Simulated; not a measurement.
# Li2CF2: a trial structure relaxed, part 3 of 3

The task: take a trial cell of Li2CF2 to zero force and stress.

DFT PBE, scalar-relativistic, plane waves, PAW. Earlier steps stand in the parts before.

## 5. Relaxation on the finer mesh

The end of the coarse run is made exact in the group found at a tolerance of 0.06 Å and reduced to its primitive cell.

Input file input.yaml:

```yaml
crystal:
  lattice:
    - [3.0479243176, 0.0, 0.0]
    - [-1.5239621588, 2.6395798879, 0.0]
    - [0.0, 0.0, 8.4599613416]
  atoms:
    - { symbol: Li, position: [0.3333333333, 0.6666666667, 0.3756038156] }
    - { symbol: Li, position: [0.6666666667, 0.3333333333, 0.6243961844] }
    - { symbol: C, position: [0.0, 0.0, 0.0], spin: 1.09 }
    - { symbol: F, position: [0.3333333333, 0.6666666667, 0.6334275967] }
    - { symbol: F, position: [0.6666666667, 0.3333333333, 0.3665724033] }
basis:
  ecutwfc: 420
kpoints:
  mp_grid: { grid: [12, 12, 6] }
hamiltonian:
  xc: pbe
scf:
  occupations: { method: gaussian, width: 0.1 }
output:
  forces: true
  stress: true
  eigenvalues: true
  populations: true
magnetization:
  spin_polarized: true
relax:
  adjacent_minimum: "off"
  f_tol: 0.01
  max_steps: 80
  cell: { stress_tol: 0.05 }
```

Started as:

```sh
dft run input.yaml --threads 1 --pin off --max-ram 2048MiB --backend cpu --events-out ev --progress --plain --runs-dir out
```

What it wrote:

```text
Warning: RAYON_NUM_THREADS=1 ignored (pool sized by the plan → 1); use --threads N
Engine: dft, aarch64-unknown-linux-gnu
Pseudopotentials: kind: paw
Pseudopotential: Li, paw, valence charge 3, recommended cutoff 420 eV (normal), Li.paw
Pseudopotential: C, paw, valence charge 4, recommended cutoff 420 eV (normal), C.paw
Pseudopotential: F, paw, valence charge 7, recommended cutoff 420 eV (normal), F.paw
Functional definition: PBE
  parameter kappa = 0.804
  parameter beta = 0.06672455060314922
  exchange = pbe_x(kappa = kappa, mu = beta*pi^2/3)
  correlation = pbe_c(beta = beta)
Crystal: 5 atoms, lattice volume = 68.062 Å³
Basis set: ecut = 420 eV, 1337 PW (Γ), exchange–correlation on 48×48×120 points (8 copies of the dense FFT grid, shifted against one another)
Bands: 18, of which v1, the nominal top of the filled ones, is band 12 counted from 1 (11 counted from 0)
Symmetry: 12 space group operations
Space group: P-3m1 (ITA 164), of the structure as read, at distance tolerance 4.1e-5 Å
Magnetic group: BNS 164.85 (UNI 1315), of the structure as read, at distance tolerance 4.1e-5 Å
k-points: 100 of 864
Non-local potential: Li, projectors of the file, l = 0: 3, l = 1: 2, l = 2: 1
Non-local potential: C, projectors of the file, l = 0: 2, l = 1: 2, l = 2: 1
Non-local potential: F, projectors of the file, l = 0: 2, l = 1: 2, l = 2: 1
PAW form: soft (Blöchl's): semilocal exchange-correlation on the pseudo side does not see the compensation charge
PAW one-centre angular grid: Li, 110 points (default); XC on 64 Gauss nodes
PAW one-centre angular grid: C, 110 points (default); XC on 64 Gauss nodes
PAW one-centre angular grid: F, 110 points (default); XC on 64 Gauss nodes
Starting moments: Σ|m| = 1.09 μB on 1 of 5 sites
Initial wavefunctions: pseudopotential atomic-orbital guess
Functional: x = pbe(κ = 0.804, μ = 0.2195149727645171), c = pbe(β = 0.06672455060314922)
SCF iter   1: F=—  HF=-2276.077424 eV  |F-HF|=—  |Δ(HF+E_count)|=         —  Δρ=2.32e-2 (↑2.26e-2 ↓2.32e-2)  dr2=1.12e0  dr2_m=4.02e-2  M=1.100 μB ∫|m|=1.100 μB  β_m=0.30  ethr=3.10e-3  ⟨swp⟩=5.5  Hψ=17764  notcnv=0
preconditioner: auto → none  [metal: Δε(μ)=0.008 eV  Ē_g=10.706 eV  σ=0.100 eV  W_gap=0.05  n_scr=6 (ndim 8)  ℏωp=18.0 eV  f_vac=0.000  D(μ)=2.05/eV (n_scr^D=6)  sad-step TF]
SCF iter   2: F=—  HF=-2275.971344 eV  |F-HF|=—  |Δ(HF+E_count)|=   1.06e-1  Δρ=1.70e-2 (↑1.70e-2 ↓1.67e-2)  dr2=7.38e-1  dr2_m=2.85e-2  M=1.102 μB ∫|m|=1.103 μB  β_m=0.30  ethr=3.10e-3  ⟨swp⟩=2.0  Hψ=5819  notcnv=0  defer=181
SCF iter   3: F=—  HF=-2275.809469 eV  |F-HF|=—  |Δ(HF+E_count)|=   1.62e-1  Δρ=7.00e-3 (↑7.00e-3 ↓6.59e-3)  dr2=9.49e-2  dr2_m=1.88e-2  M=1.087 μB ∫|m|=1.087 μB  β_m=0.30  ethr=3.08e-3  ⟨swp⟩=3.2  Hψ=6142  notcnv=0  defer=181
SCF iter   4: F=—  HF=-2275.808229 eV  |F-HF|=—  |Δ(HF+E_count)|=   1.24e-3  Δρ=5.46e-3 (↑5.46e-3 ↓5.03e-3)  dr2=8.27e-3  dr2_m=1.26e-2  M=1.075 μB ∫|m|=1.076 μB  β_m=0.30  ethr=3.96e-4  ⟨swp⟩=3.1  Hψ=8371  notcnv=0  defer=184
SCF iter   5: F=—  HF=-2275.827495 eV  |F-HF|=—  |Δ(HF+E_count)|=   1.93e-2  Δρ=4.01e-3 (↑4.01e-3 ↓3.35e-3)  dr2=5.80e-4  dr2_m=8.22e-3  M=1.070 μB ∫|m|=1.071 μB  β_m=0.30  ethr=3.44e-5  ⟨swp⟩=2.0  Hψ=7353  notcnv=0  defer=185
SCF iter   6: F=—  HF=-2275.834968 eV  |F-HF|=—  |Δ(HF+E_count)|=   7.47e-3  Δρ=3.35e-3 (↑3.35e-3 ↓2.53e-3)  dr2=2.26e-4  dr2_m=5.38e-3  M=1.068 μB ∫|m|=1.069 μB  β_m=0.30  ethr=2.42e-6  ⟨swp⟩=2.0  Hψ=5045  notcnv=0  defer=185
SCF iter   7: F=—  HF=-2275.839342 eV  |F-HF|=—  |Δ(HF+E_count)|=   4.37e-3  Δρ=2.86e-3 (↑2.86e-3 ↓1.99e-3)  dr2=2.17e-4  dr2_m=3.65e-3  M=1.065 μB ∫|m|=1.067 μB  β_m=0.30  ethr=9.41e-7  ⟨swp⟩=2.1  Hψ=5036  notcnv=0  defer=185
SCF iter   8: F=—  HF=-2275.842081 eV  |F-HF|=—  |Δ(HF+E_count)|=   2.74e-3  Δρ=2.06e-3 (↑2.06e-3 ↓1.84e-3)  dr2=2.19e-5  dr2_m=2.36e-3  M=1.059 μB ∫|m|=1.061 μB  β_m=0.30  ethr=9.06e-7  ⟨swp⟩=2.0  Hψ=4821  notcnv=0  defer=185
SCF iter   9: F=—  HF=-2275.844009 eV  |F-HF|=—  |Δ(HF+E_count)|=   1.93e-3  Δρ=1.71e-3 (↑1.71e-3 ↓1.60e-3)  dr2=4.11e-6  dr2_m=1.71e-3  M=1.056 μB ∫|m|=1.058 μB  β_m=0.30  ethr=9.12e-8  ⟨swp⟩=2.3  Hψ=5229  notcnv=0  defer=185
SCF iter  10: F=—  HF=-2275.845447 eV  |F-HF|=—  |Δ(HF+E_count)|=   1.44e-3  Δρ=1.57e-3 (↑1.57e-3 ↓1.34e-3)  dr2=1.98e-5  dr2_m=1.32e-3  M=1.053 μB ∫|m|=1.055 μB  β_m=0.30  ethr=1.71e-8  ⟨swp⟩=2.8  Hψ=5893  notcnv=0  defer=185
Mixer restart at iter 10: flushing history
spin-set hold released at iteration 10 (site moments contracting): the magnetisation degrees of freedom join the quasi-Newton model from the next iteration; the mixer history was flushed
SCF iter  11: F=—  HF=-2275.846582 eV  |F-HF|=—  |Δ(HF+E_count)|=   1.13e-3  Δρ=1.67e-3 (↑1.67e-3 ↓1.01e-3)  dr2=1.47e-4  dr2_m=1.12e-3  M=1.052 μB ∫|m|=1.054 μB  β_m=0.65  ethr=1.71e-8  ⟨swp⟩=2.8  Hψ=6025  notcnv=0  defer=185
SCF iter  12: F=—  HF=-2275.848309 eV  |F-HF|=—  |Δ(HF+E_count)|=   1.73e-3  Δρ=1.61e-3 (↑1.61e-3 ↓5.21e-4)  dr2=3.92e-4  dr2_m=7.00e-4  M=1.048 μB ∫|m|=1.050 μB  β_m=0.28  ethr=1.71e-8  ⟨swp⟩=3.0  Hψ=6446  notcnv=0  defer=185
SCF iter  13: F=—  HF=-2275.848875 eV  |F-HF|=—  |Δ(HF+E_count)|=   5.67e-4  Δρ=6.75e-4 (↑5.34e-4 ↓6.75e-4)  dr2=1.21e-5  dr2_m=2.27e-4  M=1.043 μB ∫|m|=1.046 μB  β_m=0.65  ethr=1.71e-8  ⟨swp⟩=2.5  Hψ=5862  notcnv=0  defer=185
SCF iter  14: F=—  HF=-2275.849770 eV  |F-HF|=—  |Δ(HF+E_count)|=   8.95e-4  Δρ=5.04e-5 (↑5.04e-5 ↓4.59e-5)  dr2=6.84e-7  dr2_m=1.07e-6  M=1.036 μB ∫|m|=1.039 μB  β_m=0.78  ethr=1.71e-8  ⟨swp⟩=3.1  Hψ=6989  notcnv=0  defer=185
SCF iter  15: F=—  HF=-2275.849751 eV  |F-HF|=—  |Δ(HF+E_count)|=   1.89e-5  Δρ=3.95e-5 (↑3.95e-5 ↓3.92e-5)  dr2=2.07e-6  dr2_m=1.83e-7  M=1.036 μB ∫|m|=1.038 μB  β_m=0.78  ethr=2.85e-9  ⟨swp⟩=2.0  Hψ=6064  notcnv=0  defer=185
SCF iter  16: F=—  HF=-2275.849751 eV  |F-HF|=—  |Δ(HF+E_count)|=   4.53e-7  Δρ=1.42e-5 (↑1.42e-5 ↓8.27e-6)  dr2=6.09e-8  dr2_m=5.70e-8  M=1.035 μB ∫|m|=1.038 μB  β_m=0.89  ethr=4.17e-10  ⟨swp⟩=7.4  Hψ=17462  notcnv=0
iter 17 did not close the SCF: its close was put off until two iterations running show no level that it waits for move by more than its bar (scf_convergence_deferred on its scf_iter line)
SCF iter  17: F=-2275.849751 eV  HF=-2275.849751 eV  |F-HF|=2.06e-9  |Δ(HF+E_count)|=   4.35e-8  Δρ=1.57e-6 (↑1.53e-6 ↓1.57e-6)  dr2=4.23e-9  dr2_m=2.72e-10  M=1.035 μB ∫|m|=1.038 μB  β_m=0.81  ethr=2.54e-10  ⟨swp⟩=3.3  Hψ=10517  notcnv=0
SCF iter  18: F=-2275.849751 eV  HF=-2275.849751 eV  |F-HF|=7.28e-11  |Δ(HF+E_count)|=  9.28e-10  Δρ=8.03e-7 (↑8.03e-7 ↓3.31e-7)  dr2=1.97e-10  dr2_m=1.18e-10  M=1.035 μB ∫|m|=1.038 μB  ethr=1.76e-11  ⟨swp⟩=1.0  Hψ=9431  notcnv=0
SCF 1 converged in 18 iterations: F = -2275.849751 eV  dr2 = 1.97e-10
relax step   1: F+E_penalty+E_count = -2275.84975070 eV  Δ(F+E_penalty+E_count) = +0.000e0 eV  max|allowed force component| = 1.238e-3 eV/Å  Δτ_max = 0.0000 Å  P = -0.099 GPa  Ω = 68.062 Å³  (18 SCF iters, dr2 threshold 1.00e-7 eV, accepted)
[... from here on, the SCF cycles and remarks between the steps are left out ...]
relax step   2: F+E_penalty+E_count = -2275.84987753 eV  Δ(F+E_penalty+E_count) = -1.268e-4 eV  max|allowed force component| = 3.230e-4 eV/Å  Δτ_max = 0.0042 Å  P = -0.069 GPa  Ω = 68.252 Å³  energy of the carried Pulay correction = -4.691e-4 eV  (6 SCF iters, dr2 threshold 2.10e-7 eV, accepted)
relax step   3: F+E_penalty+E_count = -2275.84895503 eV  Δ(F+E_penalty+E_count) = +9.225e-4 eV  max|allowed force component| = 3.439e-3 eV/Å  Δτ_max = 0.0154 Å  P = +0.005 GPa  Ω = 69.025 Å³  energy of the carried Pulay correction = -2.363e-3 eV  (7 SCF iters, dr2 threshold 1.36e-7 eV, accepted)
relax step   4: F+E_penalty+E_count = -2275.85214673 eV  Δ(F+E_penalty+E_count) = -3.192e-3 eV  max|allowed force component| = 3.304e-3 eV/Å  Δτ_max = 0.0000 Å  P = +0.097 GPa  Ω = 69.025 Å³  stress off target by 2.09e-1 GPa  SCF on the basis re-selected at this cell (its energy is not comparable with the rows above)  (7 SCF iters)
relax step   5: F+E_penalty+E_count = -2275.85089768 eV  Δ(F+E_penalty+E_count) = +1.249e-3 eV  max|allowed force component| = 2.582e-3 eV/Å  Δτ_max = 0.0098 Å  P = +0.048 GPa  Ω = 69.759 Å³  energy of the carried Pulay correction = -1.870e-3 eV  (8 SCF iters, dr2 threshold 1.09e-7 eV, accepted)
relax step   6: F+E_penalty+E_count = -2275.84976680 eV  Δ(F+E_penalty+E_count) = +1.131e-3 eV  max|allowed force component| = 2.578e-2 eV/Å  Δτ_max = 0.0081 Å  P = +0.006 GPa  Ω = 70.142 Å³  energy of the carried Pulay correction = -2.901e-3 eV  (7 SCF iters, dr2 threshold 1.07e-8 eV, rejected (line search))
relax step   7: F+E_penalty+E_count = -2275.85041216 eV  Δ(F+E_penalty+E_count) = +4.855e-4 eV  max|allowed force component| = 2.390e-3 eV/Å  Δτ_max = 0.0017 Å  P = -0.000 GPa  Ω = 69.961 Å³  energy of the carried Pulay correction = -2.409e-3 eV  (8 SCF iters, accepted)
relax step   8: F+E_penalty+E_count = -2275.84996186 eV  Δ(F+E_penalty+E_count) = +4.503e-4 eV  max|allowed force component| = 9.463e-4 eV/Å  Δτ_max = 0.0035 Å  P = +0.008 GPa  Ω = 70.134 Å³  energy of the carried Pulay correction = -2.881e-3 eV  (8 SCF iters, accepted)
relax step   9: F+E_penalty+E_count = -2275.85321227 eV  Δ(F+E_penalty+E_count) = -3.250e-3 eV  max|allowed force component| = 1.059e-3 eV/Å  Δτ_max = 0.0000 Å  P = +0.049 GPa  Ω = 70.134 Å³  stress off target by 1.19e-1 GPa  SCF on the basis re-selected at this cell (its energy is not comparable with the rows above)  (7 SCF iters)
relax step  10: F+E_penalty+E_count = -2275.85180536 eV  Δ(F+E_penalty+E_count) = +1.407e-3 eV  max|allowed force component| = 1.063e-3 eV/Å  Δτ_max = 0.0102 Å  P = +0.010 GPa  Ω = 70.808 Å³  energy of the carried Pulay correction = -1.721e-3 eV  (7 SCF iters, dr2 threshold 3.51e-8 eV, accepted)
relax step  11: F+E_penalty+E_count = -2275.85130642 eV  Δ(F+E_penalty+E_count) = +4.989e-4 eV  max|allowed force component| = 9.981e-5 eV/Å  Δτ_max = 0.0030 Å  P = +0.000 GPa  Ω = 70.999 Å³  energy of the carried Pulay correction = -2.236e-3 eV  (8 SCF iters, accepted)
relax step  12: F+E_penalty+E_count = -2275.85370747 eV  Δ(F+E_penalty+E_count) = -2.401e-3 eV  max|allowed force component| = 1.069e-4 eV/Å  Δτ_max = 0.0000 Å  P = +0.021 GPa  Ω = 70.999 Å³  stress off target by 7.79e-2 GPa  SCF on the basis re-selected at this cell (its energy is not comparable with the rows above)  (10 SCF iters)
relax step  13: F+E_penalty+E_count = -2275.85299325 eV  Δ(F+E_penalty+E_count) = +7.142e-4 eV  max|allowed force component| = 4.646e-4 eV/Å  Δτ_max = 0.0046 Å  P = +0.007 GPa  Ω = 71.335 Å³  energy of the carried Pulay correction = -8.369e-4 eV  (7 SCF iters, dr2 threshold 1.52e-8 eV, accepted)
relax step  14: F+E_penalty+E_count = -2275.85232460 eV  Δ(F+E_penalty+E_count) = +6.687e-4 eV  max|allowed force component| = 4.460e-4 eV/Å  Δτ_max = 0.0041 Å  P = +0.001 GPa  Ω = 71.606 Å³  energy of the carried Pulay correction = -1.536e-3 eV  (8 SCF iters, accepted)
relax step  15: F+E_penalty+E_count = -2275.85407120 eV  Δ(F+E_penalty+E_count) = -1.747e-3 eV  max|allowed force component| = 4.915e-4 eV/Å  Δτ_max = 0.0000 Å  P = +0.015 GPa  Ω = 71.606 Å³  stress off target by 5.12e-2 GPa  SCF on the basis re-selected at this cell (its energy is not comparable with the rows above)  (7 SCF iters)
relax step  16: F+E_penalty+E_count = -2275.85316638 eV  Δ(F+E_penalty+E_count) = +9.048e-4 eV  max|allowed force component| = 1.686e-4 eV/Å  Δτ_max = 0.0059 Å  P = +0.005 GPa  Ω = 72.004 Å³  energy of the carried Pulay correction = -9.810e-4 eV  (7 SCF iters, dr2 threshold 6.55e-9 eV, accepted)
relax step  17: F+E_penalty+E_count = -2275.85413939 eV  Δ(F+E_penalty+E_count) = -9.730e-4 eV  max|allowed force component| = 8.906e-5 eV/Å  Δτ_max = 0.0000 Å  P = +0.013 GPa  Ω = 72.004 Å³  stress off target by 3.81e-2 GPa  SCF on the basis re-selected at this cell (its energy is not comparable with the rows above)  (8 SCF iters)
basis re-selected at this cell: Δ(F+E_penalty+E_count) = -9.730e-4 eV, ΔP = +0.008 GPa vs the last step (what re-selecting the basis moved, of the pressure what is left beyond the Pulay correction that the steps carried, after the strain that the cell walked since its last selection, with what the two solves' SCF thresholds leave and, on support functions, any second-order correction that the steps lacked; it is no measure of the basis error at this ecutwfc). The dense FFT grid was sized anew with the basis: this SCF ran on 24×24×64 points, the steps before it on 24×24×60, so part of this shift can come from that change (see relax.cell in the input reference). This SCF's stress stands 3.81e-2 GPa from its target on what of the cell is left free (relax.cell.stress_tol is 5.00e-2 GPa) and its largest allowed force component is 8.91e-5 eV/Å (relax.f_tol is 1.00e-2 eV/Å): within both
SCF converged after 8 iterations
Magnetization: 1.0334 μB (12.5167 up, 11.4833 down)
Absolute magnetization: 1.0352 μB (∫|ρ↑−ρ↓|, with the PAW one-centre terms)
Spin contamination: 0.0016 ħ² per cell (⟨S²⟩ above its minimum at these occupations)
Per-site moments (μB) at R_I (Å): [(-2.7661329733303746e-5, 0.7243409355868923), (-2.7661329733333504e-5, 0.7243409355868924), (0.8766253398429968, 1.2532424636278776), (0.005817327933059746, 0.7243409355868924), (0.005817327933059739, 0.7243409355868923)]
Free energy (F): -2275.854139 eV
Harris-Foulkes:  -2275.854139 eV  (|F-HF|=3.73e-11)
Internal energy: -2275.841602 eV  (E = F + TS)
E sigma→0 (E₀):  -2275.847870 eV
Entropy (-TS):   -0.012538 eV (-2.508 meV/atom)
Fermi energy:    -0.503050 eV
--- Per-component energies (eV) ---
  E_band       = -317.367940
  E_kinetic    = 532.287542
  E_local      = -2710.315050  (includes V_loc(G=0)·N_el)
  E_nonlocal   = 110.399225
  E_hartree    = 1099.458696
  E_xc         = -225.372744
  E_vxc        = -286.382328  (∫ρ·V_xc dr)
  E_paw        = -540.967863  (= ΣΔE_a)
  E_vpaw       = -162.278829  (= ΣTr[D̂ρ^β])
  E_aug_tail   = 0.004313  (compensation charges beyond the density's cutoff)
  E_ewald      = -541.335720
  E_smearing   = -0.012538  (= −TS)
  E_closure    = -0.000000  (closes the sum)
  Σ components = -2275.854139   (vs F -2275.854139, Δ=0.00e0)
--- Forces (eV/Å), atoms counted from 1 ---
  atom   1  Li    -0.00000000     0.00000000     0.00008906
  atom   2  Li     0.00000000    -0.00000000    -0.00008906
  atom   3  C      0.00000000     0.00000000     0.00000000
  atom   4  F      0.00000000    -0.00000000     0.00003849
  atom   5  F     -0.00000000     0.00000000    -0.00003849
  max |Σ_I F_I| component: 5.55e-17 eV/Å
--- Stress (GPa, compression-positive) ---
        0.000104      -0.000000      -0.000000
        0.000000       0.000104      -0.000000
       -0.000000      -0.000000       0.038118
  P = ⅓ Tr σ = 0.0128 GPa (0.128 kbar)
--- Band table (eV; the first three rows and the last of 200) ---
  k-point 0 ↑: bands = ["-42.7735", "-42.7325", "-21.8419", "-21.6086", "-10.2043", "-4.3196", "-3.0301", "-3.0301", "-2.9527", "-2.8141", "-2.8141", "-1.5026", "1.7435", "1.7435", "5.5105", "7.2719", "8.5665", "12.3165"]
  k-point 1 ↑: bands = ["-42.7735", "-42.7325", "-21.8419", "-21.6086", "-10.2041", "-4.3348", "-3.0302", "-3.0302", "-2.9105", "-2.8143", "-2.8143", "-1.5353", "1.7433", "1.7433", "5.5963", "7.0644", "8.7334", "12.1693"]
  k-point 2 ↑: bands = ["-42.7735", "-42.7325", "-21.8418", "-21.6086", "-10.2038", "-4.3635", "-3.0300", "-3.0300", "-2.8225", "-2.8142", "-2.8142", "-1.6067", "1.7435", "1.7435", "5.8398", "6.6454", "9.0064", "11.9286"]
  k-point 99 ↓: bands = ["-42.7138", "-42.7138", "-21.7275", "-21.7275", "-6.8466", "-4.6231", "-3.9472", "-3.4611", "-3.4611", "-2.7411", "-2.7411", "-0.3733", "-0.3733", "2.1264", "10.2909", "10.5779", "10.5779", "11.6345"]
--- Relaxed structure (12 steps of the walk, 11 accepted, 5 SCFs on fresh bases) ---
  F+E_penalty+E_count = -2275.85413939 eV   max|allowed force component| = 8.906e-5 eV/Å   (the final SCF, on the basis selected at the relaxed cell)
  cell:  # Å, volume = 72.0039 Å³
    - [3.038163548188794, 1.825984442928328e-32, 2.403664332234646e-17]
    - [-1.519081774094397, 2.631126813583363, -1.2018321661173233e-17]
    - [6.671723182655212e-17, 7.648677179014948e-34, 9.007479113050712]
  atoms:
    - { symbol: Li, position: [0.3333333333333333, 0.6666666666666666, 0.38276145100224224] }
    - { symbol: Li, position: [0.6666666666666666, 0.3333333333333333, 0.6172385489977578] }
    - { symbol: C, position: [-1.08461906071247e-34, 2.4664704079388176e-33, -1.537882449397274e-19] }
    - { symbol: F, position: [0.3333333333333333, 0.6666666666666666, 0.6262893059401373] }
    - { symbol: F, position: [0.6666666666666666, 0.3333333333333333, 0.37371069405986285] }
--- Löwdin populations: 5 sites ---
  site symbol       q [e]    m [muB]
     0     Li      2.1917     0.0021
     1     Li      2.1917     0.0021
     2      C      3.9790     1.0181
     3      F      7.7573     0.0053
     4      F      7.7573     0.0053
  spilling = 0.005122 (of n_electrons = 24.000000)
```

Wall time 7.1 min (1 thread of Arm Neoverse N1, shared host); peak memory 0.5 GiB.

The steps of the relaxation:

```
step  energy from step 1 (eV/cell)  largest force component (eV/Å)  pressure (GPa)  volume (Å³)
   1                        0.0000                          0.0012           -0.10        68.06
   2                       -0.0001                          0.0003           -0.07        68.25
   3                        0.0008                          0.0034            0.00        69.02
   4                       -0.0024                          0.0033            0.10        69.02
   5                       -0.0011                          0.0026            0.05        69.76
   6                        0.0000                          0.0258            0.01        70.14
   7                       -0.0007                          0.0024            0.00        69.96
   8                       -0.0002                          0.0009            0.01        70.13
   9                       -0.0035                          0.0011            0.05        70.13
  10                       -0.0021                          0.0011            0.01        70.81
  11                       -0.0016                          0.0001            0.00        71.00
  12                       -0.0040                          0.0001            0.02        71.00
  13                       -0.0032                          0.0005            0.01        71.34
  14                       -0.0026                          0.0004            0.00        71.61
  15                       -0.0043                          0.0005            0.01        71.61
  16                       -0.0034                          0.0002            0.00        72.00
  17                       -0.0044                          0.0001            0.01        72.00
```

Step 1 is the start. Steps 4, 9, 12, 15, 17 each repeat the geometry before them on a plane-wave basis chosen anew, so the energy can jump there without any move. Step 6 was tried and not accepted. The walk judges its steps with a correction for the finite basis (Pulay term) that this column leaves out, so accepted steps can climb here and lower ones be refused.

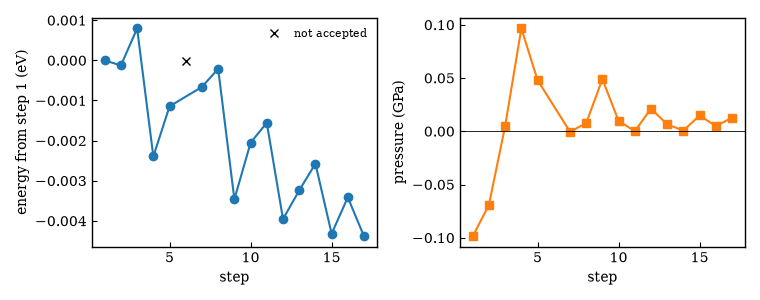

Energy and pressure along the relaxation.

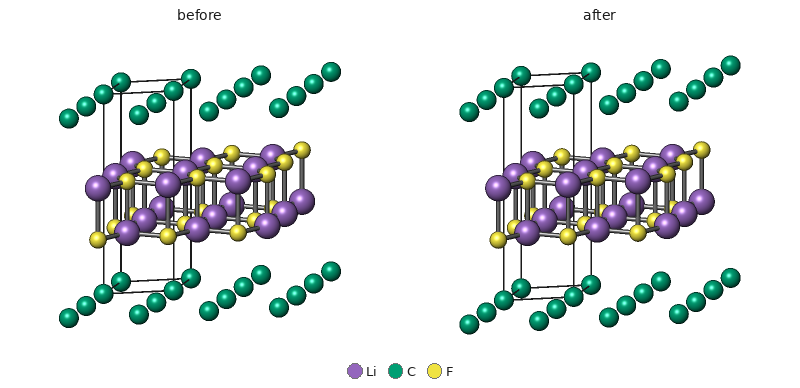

Before and after, at one scale.

|  | before | after | change |
| --- | --- | --- | --- |
| a (Å) | 3.048 | 3.038 | -0.3 % |
| b (Å) | 3.048 | 3.038 | -0.3 % |
| c (Å) | 8.460 | 9.007 | +6.5 % |
| volume (Å³/atom) | 13.61 | 14.40 | +5.8 % |
| shortest distance (Å) | 1.761 | 1.756 | -0.3 % |
| space group (0.01 Å) | P-3m1 | P-3m1 | same |

The run keeps the 12 symmetry operations of the start, so it could not have lowered the symmetry.

Site by site:

```tsv
atom	moment in the atom's sphere (μB)	Löwdin electrons
Li1	0.00	2.19
Li2	0.00	2.19
C3	0.88	3.98
F4	0.01	7.76
F5	0.01	7.76
```

## 6. Results

What follows sums up all 3 parts. Changes of volume or cell count from the first structure of part 1.

| quantity | value |
| --- | --- |
| symmetry at the end (tolerance 0.05 Å) | space group P-3m1 (No. 164) |
| conventional cell | a = 3.038 Å, b = 3.038 Å, c = 9.007 Å, α = 90.00°, β = 90.00°, γ = 120.00° |
| volume | 14.40 Å³/atom |
| energy over the elements (uncorrected; H, N, O, F and Cl as molecules) | -0.87 eV/atom |
| gap on the mesh | none (metal) |
| total moment | 1.03 μB/cell |

What this shows: The space group P-3m1 (No. 164) is kept, and the volume per atom grows by 42.1 % from the first guess. A negative formation energy is needed for stability but isn't enough; other structures and compounds were not set against it here. No finished test with a distortion of lower symmetry is shown, so the end may be a saddle point. Layers here are held mostly by dispersion, which this level lacks, so their spacing and the stiffness across them are unreliable there. Other magnetic orders were not searched.
